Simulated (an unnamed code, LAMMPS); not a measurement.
## Free surface of aqueous Mg2+ and triflate, 2.6 mol of salt per kg of water at 280 K (80 atoms): a reference run and its variants

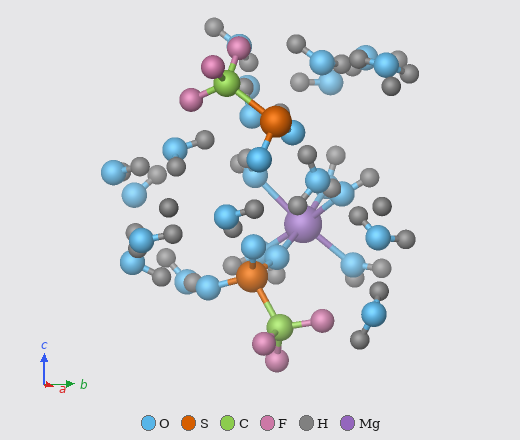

The cell (oxygen blue, sulfur orange, carbon green, fluorine pink, hydrogen grey, magnesium purple). Bonds to atoms that aren't drawn are left out.

The cell holds 80 atoms: 27 O, 2 S, 2 C, 6 F, 42 H and 1 Mg. Its edges and angles: a = 9.574 Å, b = 9.574 Å, c = 21.246 Å, α = 90.0°, β = 90.0°, γ = 90.0°. 21 H2O, 1 Mg2+, 2 triflate placed at random, at 1.37 g/cm³, as a film with 12 Å of vacuum; overlaps pushed apart, then 10 ps at 320 K with divalent ions of Li, Roberts, Chakravorty and Merz (J. Chem. Theory Comput. 9, 2733 (2013)); MMFF94 bonds, angles, torsions, charges and radii (Halgren, J. Comput. Chem. 17, 490 (1996)) in harmonic and 12-6 forms; SPC/E water (Berendsen, Grigera and Straatsma, J. Phys. Chem. 91, 6269 (1987)). Snapshot after 20 ps at 280 K and fixed volume. Vacuum lies along c.

Geometry: as built.

Reference run: Kohn-Sham DFT, PBE+D3(BJ), PAW (set soft_2), plane waves (unnamed code), cutoff 420 eV, Γ point, fixed occupations.

| Quantity | Value |
| --- | --- |
| r.m.s. force component | 0.6653 eV/Å |
| gap (highest filled to lowest empty level) | 4.83 eV |
| SCF cycles | 9 |
| time | 7 s on 8 threads of Intel Xeon Platinum 8488C (Sapphire Rapids), shared host |

Q: Estimate how much each variant changes the results, and its time and memory.
- own harder PAW set (1050 eV)
- support functions high
- k-mesh 2×2×1
- cutoff 250 eV
- support functions low
- functional PBEsol+D3(BJ)
- dispersion D3(BJ)+ATM
- functional HSE06+D3(BJ)
- basis.ecutwfc = "450 eV", scf.occupations.method = "gaussian" and scf.occupations.width = 0.025

Each row is set against the plane-wave reference (Kohn-Sham DFT, PBE+D3(BJ), PAW (set soft_2), plane waves; r.m.s. force component 0.665 eV/Å). Energies are set beside the reference only for runs with its functional, potentials and electron count. Times are for 8 threads of Intel Xeon Platinum 8488C (Sapphire Rapids), shared host. The reference's time includes ELF and grids, which some other runs skip.

```csv
run,"Δ force, r.m.s. (meV/Å)",share of r.m.s. force (%),Δ energy (meV/atom),Δ gap (eV),cycles,time,host memory (GiB)
reference,-,-,-,-,9,7 s,1.8
own harder PAW set (1050 eV),12.1,1.82,-,0.0036,11,33 s,7.4
support functions high,11.3,1.69,-6.28,7.0e-4,22,4.9 min,14
k-mesh 2×2×1,2.74,0.411,-0.334,-0.0049,9,24 s,7.2
cutoff 250 eV,197,29.6,914,-0.135,10,3.1 s,1.0
support functions low,11.0,1.65,-6.18,0,14,45 s,3.7
functional PBEsol+D3(BJ),121,18.2,-,0.045,9,5.1 s,1.8
dispersion D3(BJ)+ATM,0.667,0.100,-,0,9,5.4 s,1.8
functional HSE06+D3(BJ),412,62.0,-,1.81,18,60 s,3.6
"basis.ecutwfc = "450 eV", scf.occupations.method = "gaussian" and scf.occupations.width = 0.025",2.81,0.423,-2.84,5.0e-4,9,5.8 s,2.0
```

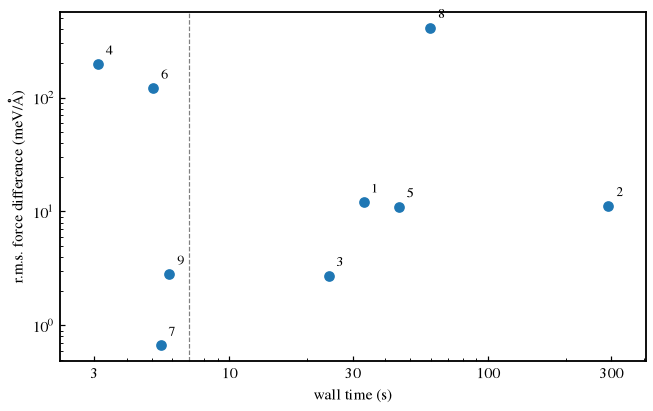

Force difference from the reference against wall time; the dashed line marks the reference's time. Points: 1 own harder PAW set (1050 eV); 2 support functions high; 3 k-mesh 2×2×1; 4 cutoff 250 eV; 5 support functions low; 6 functional PBEsol+D3(BJ); 7 dispersion D3(BJ)+ATM; 8 functional HSE06+D3(BJ); 9 basis.ecutwfc = "450 eV", scf.occupations.method = "gaussian" and scf.occupations.width = 0.025.

Among the changes of functional, dispersion, potentials or spin set against this reference, functional HSE06+D3(BJ) moves the forces most, by 412 meV/Å r.m.s. (62 %). Among numerical settings the force difference runs from 2.7 meV/Å (k-mesh 2×2×1) to 197 meV/Å (cutoff 250 eV). At 80 atoms the fastest of the runs at a preset level, support functions low, takes roughly 6.5 times the time of plane waves (whose run also made extra analyses, so the like-for-like ratio is larger), in 14 SCF cycles against 9. Differences between support functions and plane waves include what basis error the plane-wave run still has. The gap changes by +1.81 eV with HSE06 (besides, the parameters of the dispersion term change with the functional). 

[Logs are printed without paths, hosts, clocks, repeated set-up lines and the standing remarks that a program may print on its own settings, such as how far it seeks lower states.]

[Hosts, paths, dates, database ids (printed as entryN), source tags and the programs' standing remarks are cut or masked in the printed files.]

[The MMFF94 radii named for the starting cell were scaled by 0.96; in molecules described by MMFF94, hydrogen bound to N, O or S took a small fixed 12-6 site in their place.]
